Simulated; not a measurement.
## How little is enough? Convergence of the optics of CdF2 (model structure)

Numerical settings are varied one series at a time, to find where the response of CdF2 (model structure) stops changing and what that costs.

Method: DFT, PBE, plane-wave PAW, default files, scalar-relativistic, independent-particle optical response without local fields.

## 1. Set-up

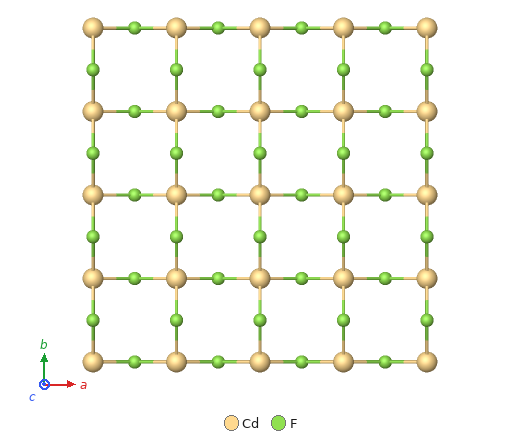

Start, viewed from above; cadmium orange, fluorine green. 4×4×1 cells are drawn. Some periodic images of atoms are drawn too.

The cell holds 3 atoms: 1 Cd and 2 F. Cell: a = 3.128 Å, b = 3.128 Å, c = 28.211 Å, α = 90.0°, β = 90.0°, γ = 90.0°. All Cl replaced by F in a single layer of CdCl2. Vacuum lies along c. The height across the vacuum is the one that the program set for its solve, not the one typed.

Structure file:

```cif
data_structure
_symmetry_space_group_name_H-M 'P 1'
_symmetry_Int_Tables_number 1
_cell_length_a 3.1281
_cell_length_b 3.1281
_cell_length_c 28.2114
_cell_angle_alpha 90.000
_cell_angle_beta 90.000
_cell_angle_gamma 90.000
_cell_volume 276.05
loop_
_atom_site_label
_atom_site_type_symbol
_atom_site_fract_x
_atom_site_fract_y
_atom_site_fract_z
_atom_site_occupancy
Cd1 Cd 0.00000 0.00000 0.33453 1
F2 F 0.50000 0.00000 0.29543 1
F3 F 0.00000 0.50000 0.37362 1
```

## 2. Relaxation

The structure was built or cut out here, so it is relaxed before any spectrum is computed.

File input.yaml:

```yaml
crystal:
  lattice:
    - [3.12810118, 0.0, 0.0]
    - [0.0, 3.12810118, 0.0]
    - [0.0, 0.0, 18.87485745]
  atoms:
    - { symbol: Cd, position: [0.0, 0.0, 0.5] }
    - { symbol: F, position: [0.5, 0.0, 0.44157016] }
    - { symbol: F, position: [0.0, 0.5, 0.55842984] }
  periodic: [true, true, false]
kpoints:
  mp_grid: { grid: [7, 7, 1] }
scf:
  occupations: { method: fermi_dirac, width: 0.05 }
hamiltonian:
  xc: pbe
  pseudopotentials: { kind: paw }
output:
  forces: true
  stress: true
relax:
  f_tol: 0.02
  max_steps: 50
  cell: {}
```

Command:

```console
$ dft run input.yaml --threads 4 --pin off --max-ram 8192MiB --backend cpu --events-out ev --progress --plain --runs-dir out
```

Numbers of over 12 decimals in the logs are rounded to 6 here.

What it wrote:

```text
[...]
--- Relaxed structure (13 steps of the walk, 13 accepted, 4 SCFs on fresh bases) ---
  F+E_penalty+E_count = -9871.50708517 eV   max|allowed force component| = 1.375e-3 eV/Å   (the final SCF, on the basis selected at the relaxed cell)
  cell:  # Å, volume = 420.7502 Å³
    - [3.861888, 0, 0]
    - [0, 3.861888, 0.0]
    - [0, 0.0, 28.211420]
  atoms:
    - { symbol: Cd, position: [0, 0, 0.334525] }
    - { symbol: F, position: [0.500000, 0, 0.301332] }
    - { symbol: F, position: [0, 0.500000, 0.367718] }
[key lines of the parts left out:]
SCF converged after 6 iterations
Free energy (F): -9871.507085 eV
Fermi energy:    -6.473571 eV
P = ½ c Tr σ = 0.0129 N/m
```

It took 27 s on 4 threads of Arm Neoverse V1, shared host; peak memory 0.6 GiB.

The relaxation ends with a largest force component of 0.0014 eV/Å.

## 3. Ground state and bands

First the ground state: is it a metal or has it a gap?

File input.yaml:

```yaml
crystal:
  lattice:
    - [3.8618883452, 0.0, 0.0]
    - [0.0, 3.8618883452, 0.0]
    - [0.0, 0.0, 16.87]
  atoms:
    - { symbol: Cd, position: [0.0, 0.0, 0.5] }
    - { symbol: F, position: [0.5, 0.0, 0.444492133] }
    - { symbol: F, position: [0.0, 0.5, 0.555507867] }
kpoints:
  mp_grid: { grid: [6, 6, 1] }
  band_path:
    path: [[0.5, 0.5, 0.0], [0.0, 0.0, 0.0], [0.0, 0.5, 0.0], [0.5, 0.5, 0.0]]
    npoints: 16
scf:
  occupations: { method: fermi_dirac, width: 0.05 }
  n_extra_bands: 7
hamiltonian:
  xc: pbe
  pseudopotentials: { kind: paw }
output:
  forces: true
  stress: true
  populations: true
  write_bands: true
```

What it wrote:

```text
[...]
Crystal: 3 atoms, lattice volume = 251.602 Å³
Basis set: ecut = 420 eV, 4961 PW (Γ), exchange–correlation on 54×54×240 points (8 copies of the dense FFT grid, shifted against one another)
Bands: 24, of which v1, the nominal top of the filled ones, is band 17 counted from 1 (16 counted from 0)
[...]
k-points: 10 of 36
[...]
SCF 1 converged in 7 iterations: F = -9871.507245 eV  dr2 = 7.90e-9
[...]
SCF converged after 7 iterations
Free energy (F): -9871.507245 eV
[...]
Fermi energy:    -4.156153 eV
[...]
```

The job ended after 4.8 s (4 threads; peak memory 0.53 GiB).

There is a gap, 3.82 eV on the path, so no carriers' term is needed.

## 4. Spectrum

With the density converged, the vertical transitions are summed over the zone.

input.yaml, the sections that differ from step 3:

```yaml
kpoints:
  mp_grid: { grid: [6, 6, 1] }
scf:
  occupations: { method: fixed }
output:
  optics:
    e_range: [0, 15]
    de: 0.05
    sigma: 0.15
    nscf_kmesh: { grid: [14, 14, 1] }
    bands: { spectra_wanted_up_to: 15 }
# crystal, hamiltonian: as in step 3
```

What it wrote:

```text
[...]
Crystal: 3 atoms, lattice volume = 251.602 Å³
Basis set: ecut = 420 eV, 4961 PW (Γ)
Bands: 21, of which v1, the nominal top of the filled ones, is band 17 counted from 1 (16 counted from 0)
[...]
k-points: 10 of 36
[...]
SCF 1 converged in 9 iterations: F = -9871.507320 eV  dr2 = 3.10e-12
[...]
SCF converged after 9 iterations
Free energy (F): -9871.507320 eV
[...]
Fermi energy:    -6.127731 eV
[...]
(head of the table of spectra)
# eps_inf(xx yy zz) = 1.347639 1.347639 1.285919
# eps_inf_bands = all
# eps_inf_summed_bands(xx yy zz) = 1.278908 1.278908 1.218940
# eps_inf_completed(xx yy zz) = 1.347639 1.347639 1.285919
# k_sum = mesh_cells
# eps2_relative_error = 0.0005
# eps_inf_relative_error = 0.0055
# f_sum_n_eff(xx yy zz) = 6.733309 6.733309 6.769619 of n_electrons = 34.000000
# f_sum_n_eff_momentum_only(xx yy zz) = 5.002918 5.002918 4.898425
# n_bands = 50
# n_bands_set_by = photon_energy
# valid_up_to_ev = 20.336337
# evaluated_top_ev = 121.600000
# all_electron_strengths = true
# band_completion = completed
# lanczos_steps = 9
# wanted_up_to_ev = 15.000000
# change_inside_cells = 0.0005 (estimated)
```

Run time: 32 s. Hardware: 4 threads; peak memory 1 GiB.

The absorbance of the free sheet, E ∥ x or y by photon energy; read off at these points:

```
photon energy (eV)  absorbance of the free sheet, E ∥ x or y (%)
              3.50                                             0
              4.00                                         0.498
              4.50                                          1.29
              5.00                                          1.17
              5.50                                          1.30
              6.00                                          1.35
              6.50                                          1.53
              6.75                                          1.85
              7.00                                          1.41
              7.50                                          1.26
              8.00                                         0.865
              8.50                                          1.64
              9.00                                          1.78
              9.50                                          2.73
              9.90                                          3.36
             10.00                                          3.24
             10.50                                          2.86
             10.85                                          3.19
             11.00                                          3.00
             11.50                                          2.36
             12.00                                          2.22
             12.50                                          2.64
             13.00                                          3.04
             13.50                                          3.12
             13.90                                          4.14
             14.00                                          3.88
             14.50                                          2.50
             15.00                                          2.43
```

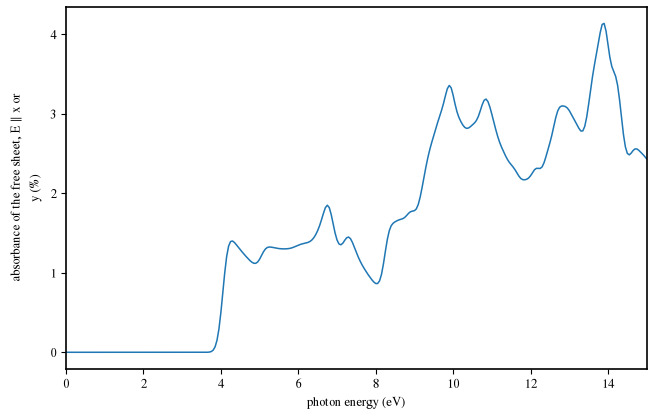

Absorbance of the free sheet, E ∥ x or y against photon energy.

## 5. K-mesh of the sum at mesh points

A plain sum over mesh points converges slowly, because sharp features of the joint density of states are sampled at few places.

input.yaml: that of step 4 with these lines changed.

```diff
@@ -21,3 +21,4 @@
     sigma: 0.15
-    nscf_kmesh: { grid: [14, 14, 1] }
+    nscf_kmesh: { grid: [6, 6, 1] }
+    kdotp_interpolation: "off"
     bands: { spectra_wanted_up_to: 15 }
```

The other runs of the series differ from it in this setting alone.

```
k-mesh of the sum at mesh points  static polarisability along x (Å)  against the last (%)  curve against the last (%)   time  memory (GiB)
                           6×6×1                             0.4667                 +0.02                        26.1  7.3 s          0.54
                           8×8×1                             0.4666                 +0.00                        12.3   10 s          0.56
                         10×10×1                             0.4666                 +0.00                         9.2   13 s           0.6
                         14×14×1                             0.4666                 -0.00                         4.3   21 s          0.78
                         19×19×1                             0.4666                 +0.00                         2.2   31 s             1
                         25×25×1                             0.4666                 +0.00                         0.0   49 s           1.4
```

The curve's departure is the area between Im ε of a run and of the last, over the area under the last, as far as both reach. Times are for 4 threads of Arm Neoverse V1, shared host.

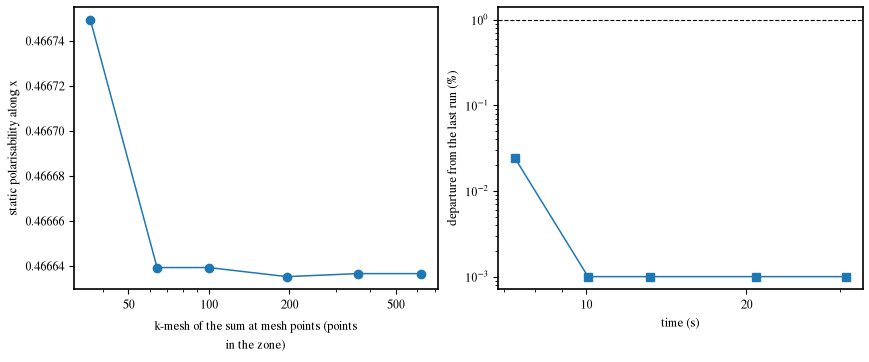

The result against the k-mesh of the sum at mesh points, and its departure from the last run against time; the dashed line marks 1 %.

The absorbance of the free sheet has structure finer than the step of the table below, so its rows give means over 1 eV, whole bins alone (the curve runs from 0 to 15 eV). Peaks (eV: height): 6×6×1 9.0: 2.58, 9.6: 3.42, 10.6: 4.24, 11.0: 3.84, 12.3: 3.49, 12.7: 4.40, 14.0: 4.59; 14×14×1 6.8: 1.82, 9.9: 3.47, 13.9: 4.38; 25×25×1 6.8: 1.85, 9.9: 3.36, 13.8: 4.16.

The runs together. Table of absorbance of the free sheet by photon energy; means over each step:

```
photon energy (eV)  6×6×1 (%)  14×14×1 (%)  25×25×1 (%)
                 3          0            0            0
                 4      0.576        0.641        0.642
                 5       1.22         1.23         1.24
                 6       1.40         1.37         1.36
                 7       1.54         1.52         1.53
                 8       1.25         1.15         1.14
                 9       1.86         1.96         1.96
                10       2.96         3.01         3.01
                11       2.91         2.83         2.83
                12       2.14         2.31         2.29
                13       3.30         2.93         2.94
                14       3.30         3.50         3.51
```

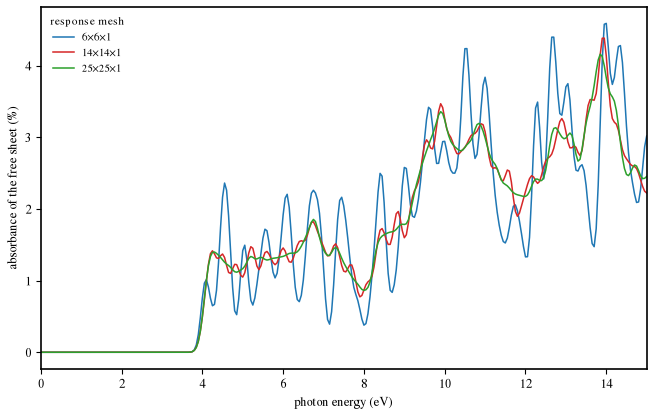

Absorbance of the free sheet against photon energy.

Even the cheapest run, 6×6×1, lies within 1 % of the last. The whole curve is within 5 % from 14×14×1 on.

## 6. K-mesh with k·p interpolation

Interpolation inside the mesh's cells should converge on much coarser meshes.

input.yaml: that of step 5 with these lines changed.

```diff
@@ -22,3 +22,2 @@
     nscf_kmesh: { grid: [6, 6, 1] }
-    kdotp_interpolation: "off"
     bands: { spectra_wanted_up_to: 15 }
```

The other runs of the series differ from it in this setting alone.

```
k-mesh with k·p interpolation  static polarisability along x (Å)  against the last (%)  main peak (eV)  curve against the last (%)  time  memory (GiB)
                        6×6×1                             0.4666                 +0.01           13.88                         0.1  12 s          0.83
                        8×8×1                             0.4668                 +0.05           13.88                         0.1  16 s          0.84
                      10×10×1                             0.4665                 -0.03           13.88                         0.1  21 s          0.91
                      14×14×1                             0.4667                 +0.02           13.88                         0.1  32 s             1
                      20×20×1                             0.4666                 +0.00           13.88                         0.0  46 s           1.4
```

Times are for 4 threads of Arm Neoverse V1, shared host.

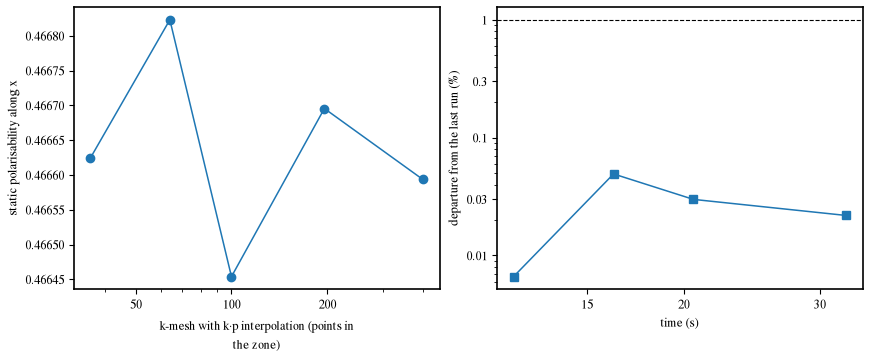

The result against the k-mesh with k·p interpolation, and its departure from the last run against time; the dashed line marks 1 %.

The runs together. The absorbance of the free sheet by photon energy; read off at these points:

```
photon energy (eV)  6×6×1 (%)  10×10×1 (%)  20×20×1 (%)
              3.50          0            0            0
              4.00      0.498        0.498        0.498
              4.50       1.29         1.29         1.29
              5.00       1.17         1.17         1.17
              5.50       1.30         1.30         1.30
              6.00       1.35         1.35         1.35
              6.50       1.53         1.53         1.53
              6.75       1.85         1.85         1.85
              7.00       1.41         1.41         1.41
              7.50       1.26         1.26         1.26
              8.00      0.866        0.865        0.865
              8.50       1.64         1.64         1.64
              9.00       1.78         1.78         1.78
              9.50       2.73         2.73         2.73
              9.90       3.36         3.36         3.36
             10.00       3.24         3.23         3.23
             10.50       2.86         2.86         2.86
             10.85       3.19         3.19         3.18
             11.00       3.00         3.00         3.00
             11.50       2.36         2.36         2.36
             12.00       2.22         2.22         2.22
             12.50       2.64         2.63         2.64
             13.00       3.04         3.04         3.04
             13.50       3.12         3.11         3.12
             13.90       4.14         4.13         4.14
             14.00       3.88         3.88         3.87
             14.50       2.51         2.50         2.50
             15.00       2.43         2.43         2.43
```

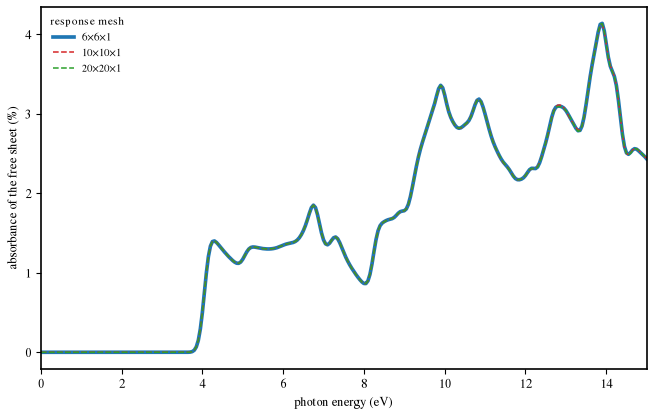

Absorbance of the free sheet, plotted against photon energy.

Even the cheapest run, 6×6×1, lies within 1 % of the last. The whole curve is within 5 % from 6×6×1 on.

## 7. Number of bands

Each empty band adds transitions at higher energy and a little to the static response.

input.yaml: that of step 6 with these lines changed.

```diff
@@ -21,3 +21,3 @@
     sigma: 0.15
-    nscf_kmesh: { grid: [6, 6, 1] }
-    bands: { spectra_wanted_up_to: 15 }
+    nscf_kmesh: { grid: [14, 14, 1] }
+    bands: { spectra_wanted_up_to: 6 }
```

The other runs of the series differ from it in this setting alone.

```
number of bands  polarisability from the summed bands alone (angstrom)  against the last (%)     time  memory (GiB)
       23 bands                                                 0.2748                -40.00     20 s          0.78
       31 bands                                                 0.3344                -26.98     23 s          0.85
       50 bands                                                 0.3744                -18.23     32 s             1
      103 bands                                                 0.4283                 -6.46     51 s           1.4
      213 bands                                                 0.4579                 +0.00  2.2 min           2.1
```

Times are for 4 threads of Arm Neoverse V1, shared host.

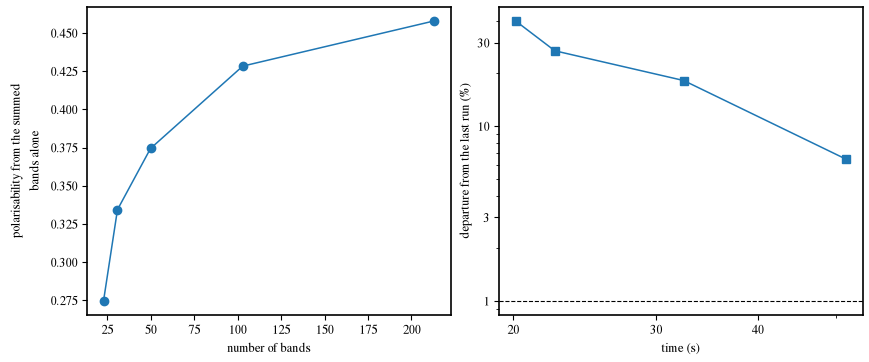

The result against the number of bands, and its departure from the last run against time; the dashed line marks 1 %.

(Part 1 of 2 ends here.)

[Logs are printed without paths, hosts, clocks, repeated set-up lines and the standing remarks that a program may print on its own settings, such as how far it seeks lower states.]

[Hosts, paths, dates, database ids (printed as entryN), source tags and the programs' standing remarks are cut or masked in the printed files.]
